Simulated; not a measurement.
## TiAl$_{3}$: 7 runs along one coordinate

System: TiAl$_{3}$ (Pmm2, 4 atoms in the cell).
Method: Kohn-Sham DFT of a periodic cell, PBEsol, all-electron LAPW, scalar-relativistic, no spin polarisation.

The 7 runs differ only in the geometry, by an even scaling of the cell at fixed fractional positions. The structure derives from a Materials Project entry.

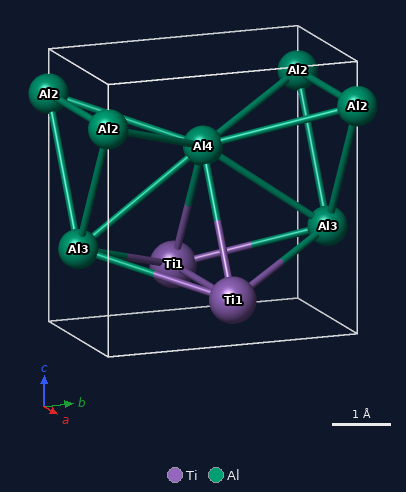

Figure 1. The structure of run 4 (ball-and-stick view of the cell of the calculation, seen slightly off an axis; atoms are numbered from 1 in the order of the input).

### Input of run 4
```yaml
crystal:
  lattice:
    - [2.839677, 0.0, 0.0]
    - [0.0, 4.681264, 0.0]
    - [0.0, 0.0, 4.900742]
  atoms:
    - { symbol: Ti, position: [0.0, 0.5, 0.165916] }
    - { symbol: Al, position: [0.0, 0.0, 0.8359] }
    - { symbol: Al, position: [0.5, 0.0, 0.330912] }
    - { symbol: Al, position: [0.5, 0.5, 0.667271] }
kpoints:
  mp_grid: { grid: [9, 6, 6] }
scf:
  occupations: { method: fermi_dirac, width: 0.05 }
hamiltonian:
  xc: pbesol
  pseudopotentials: { kind: all_electron, lapw: { basis_error: 0.001 } }
output:
  forces: true
  stress: true
  eigenvalues: true
```

Command:
```bash
dft run input.yaml --threads 2 --pin off --max-ram 8192MiB --backend cpu --events-out ev --progress --plain --runs-dir out
```

Lattice vectors (Å) and fractional positions of run 4:
```
   2.839677    0.000000    0.000000
   0.000000    4.681264    0.000000
   0.000000    0.000000    4.900742
Ti  0.000000  0.500000  0.165916
Al  0.000000  0.000000  0.835900
Al  0.500000  0.000000  0.330912
Al  0.500000  0.500000  0.667271
```

Run 3 differs from it as follows:
```diff
-    - [2.839677, 0.0, 0.0]
-    - [0.0, 4.681264, 0.0]
-    - [0.0, 0.0, 4.900742]
+    - [2.8206181908, 0.0, 0.0]
+    - [0.0, 4.6498451741, 0.0]
+    - [0.0, 0.0, 4.867850123]
```

### Results, with one run withheld

```tsv
run	volume per atom (Å³)	free energy per atom, from the lowest run given (meV)	pressure (GPa)
1	15.310	6.03	4.21
2	15.635	0.00	1.77
3	15.961	?	?
4	16.287	1.63	−2.42
5	16.612	8.41	−4.21
6	16.938	18.63	−5.82
7	17.264	31.96	−7.27
```

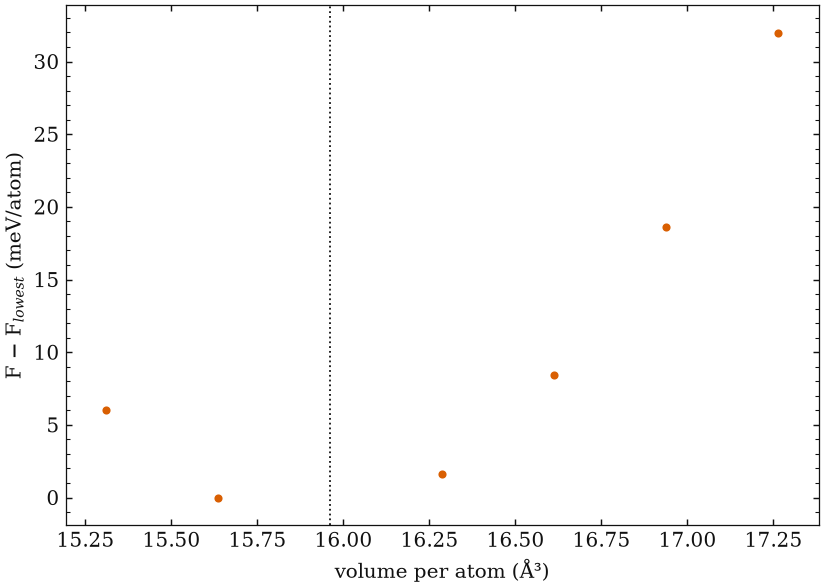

Figure 2. Free energy per atom of the runs given; the dotted line marks run 3.

Fit the runs given and predict run 3.

A cubic polynomial in V^(−2/3) (the Birch–Murnaghan form), fitted to the 6 runs given, misses them by at most 0.01 meV per atom. With x = V^(−2/3) − 0.15545 Å⁻², it reads F = 2.0932 − 2550 x + 4.6312e+05 x² + 3.1874e+05 x³ (meV per atom). At run 3 it gives −1.32 meV per atom, and the run itself gives −1.31. The slope of the fit gives a pressure −dF/dV of −0.44 GPa there, and the run prints −0.44 GPa. The fit has its minimum at 15.893 Å³ per atom, where V d²F/dV² gives 104 GPa. Cell shape and fractional positions are held, so this is the stiffness under even scaling; the relaxed bulk modulus wasn't computed.

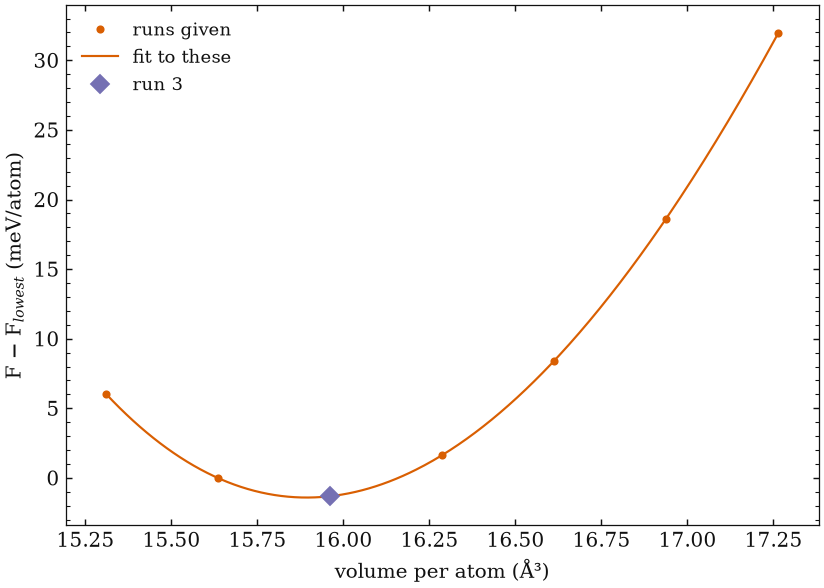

Figure 3. The fit and the withheld run.

### Output, shortened to warnings, some set-up lines, iterations and results (run 3)
```
Basis set: ecut = 232.51916652861416 eV, 505 PW (Γ), exchange–correlation at level 2
Symmetry: 4 space group operations
k-points: 80 of 324 (time reversal used)
Initial density: superposition of atomic densities (chi_scale 0.1, normalization cell, long waves kept (reshape's long-wave potential 0.00 eV rms))
[...]
SCF iter   1: F=—  HF=-42992.747266 eV  |F-HF|=—  |Δ(HF+E_count)|=         —  Δρ=2.56e-2  dr2=1.49e0  ethr=3.30e-3  ⟨swp⟩=2.0  Hψ=15137  notcnv=0
SCF iter   2: F=—  HF=-42992.427785 eV  |F-HF|=—  |Δ(HF+E_count)|=   3.19e-1  Δρ=1.39e-2  dr2=3.38e-1  ethr=3.30e-3  ⟨swp⟩=2.0  Hψ=6722  notcnv=0  defer=1
SCF iter   3: F=—  HF=-42992.374498 eV  |F-HF|=—  |Δ(HF+E_count)|=   5.33e-2  Δρ=1.24e-2  dr2=4.37e-1  ethr=7.51e-4  ⟨swp⟩=2.5  Hψ=6775  notcnv=0
SCF iter   4: F=—  HF=-42992.300416 eV  |F-HF|=—  |Δ(HF+E_count)|=   7.41e-2  Δρ=3.72e-3  dr2=1.03e-2  ethr=2.29e-5  ⟨swp⟩=2.0  Hψ=11314  notcnv=0
SCF iter   5: F=—  HF=-42992.293432 eV  |F-HF|=—  |Δ(HF+E_count)|=         —  Δρ=1.04e-3  dr2=1.59e-3  ethr=2.29e-5  ⟨swp⟩=2.7  Hψ=6543  notcnv=0
SCF iter   6: F=—  HF=-42992.292676 eV  |F-HF|=—  |Δ(HF+E_count)|=   7.56e-4  Δρ=4.08e-4  dr2=3.59e-4  ethr=3.54e-6  ⟨swp⟩=2.1  Hψ=6409  notcnv=0
SCF iter   7: F=—  HF=-42992.292613 eV  |F-HF|=—  |Δ(HF+E_count)|=   6.30e-5  Δρ=8.47e-5  dr2=5.55e-6  ethr=7.97e-7  ⟨swp⟩=2.0  Hψ=6404  notcnv=0
SCF iter   8: F=—  HF=-42992.292613 eV  |F-HF|=—  |Δ(HF+E_count)|=   3.67e-7  Δρ=3.73e-5  dr2=1.69e-6  ethr=1.23e-8  ⟨swp⟩=2.2  Hψ=6434  notcnv=0
SCF iter   9: F=—  HF=-42992.292613 eV  |F-HF|=—  |Δ(HF+E_count)|=   2.65e-7  Δρ=1.45e-5  dr2=3.30e-7  ethr=3.75e-9  ⟨swp⟩=2.1  Hψ=6409  notcnv=0
SCF iter  10: F=-42992.292613 eV  HF=-42992.292613 eV  |F-HF|=3.38e-8  |Δ(HF+E_count)|=   7.77e-8  Δρ=4.75e-6  dr2=3.34e-8  ethr=7.32e-10  ⟨swp⟩=2.0  Hψ=6403  notcnv=0
SCF 1 converged in 10 iterations: F = -42992.292613 eV  dr2 = 3.34e-8
SCF converged after 10 iterations
Free energy (F): -42992.292613 eV
Harris-Foulkes:  -42992.292613 eV  (|F-HF|=3.38e-8)
Internal energy: -42992.270974 eV  (E = F + TS)
E sigma→0 (E₀):  -42992.281793 eV
Entropy (-TS):   -0.021639 eV (-5.410 meV/atom)
Fermi energy:    11.067171 eV
--- Per-component energies (eV) ---
  E_band       = -1624.174081
  E_kinetic    = 43248.343306
  E_xc         = -2604.615722
  E_electrostatic = -83635.998558  (all electrons and nuclei)
  E_smearing   = -0.021639  (= −TS)
  E_closure    = 0.000000  (closes the sum)
  E_atoms      = -42971.821526  (free atoms, spherical and without spin; not in F)
  Σ components = -42992.292613   (vs F -42992.292613, Δ=0.00e0)
  Basis errors (estimates in eV, not in F): energy 7.3e-5 per atom: plane waves 3.0e-5 (1.5e-5 summed), levels above the bands 3.2e-26, relativity 3.6e-9, radial functions 4.3e-5, core shells 5.3e-8; eigenvalues (radial functions only) 1.1e-6; not estimated: angular momenta, meshes, grids; target …
--- Forces (eV/Å), atoms counted from 1 ---
  atom   1  Ti     0.00000000     0.00000000    -0.03185667
  atom   2  Al     0.00000000     0.00000000     0.04084929
  atom   3  Al     0.00000000     0.00000000     0.01416262
  atom   4  Al     0.00000000     0.00000000    -0.02314926
  max |Σ_I F_I| component: 5.97e-6 eV/Å
--- Stress (GPa, compression-positive) ---
       -2.566402       0.000000       0.000000
        0.000000       0.689104       0.000000
        0.000000       0.000000       0.565866
  P = ⅓ Tr σ = -0.4371 GPa (-4.371 kbar)
```

Run times: 7 timed runs behind this (PBEsol single point; inputs of 4 atoms) needed 33 to 34 s of wall time each (median 33 s), on 2 threads of Arm Neoverse V2. The hosts were shared with other jobs. The program was a development build.
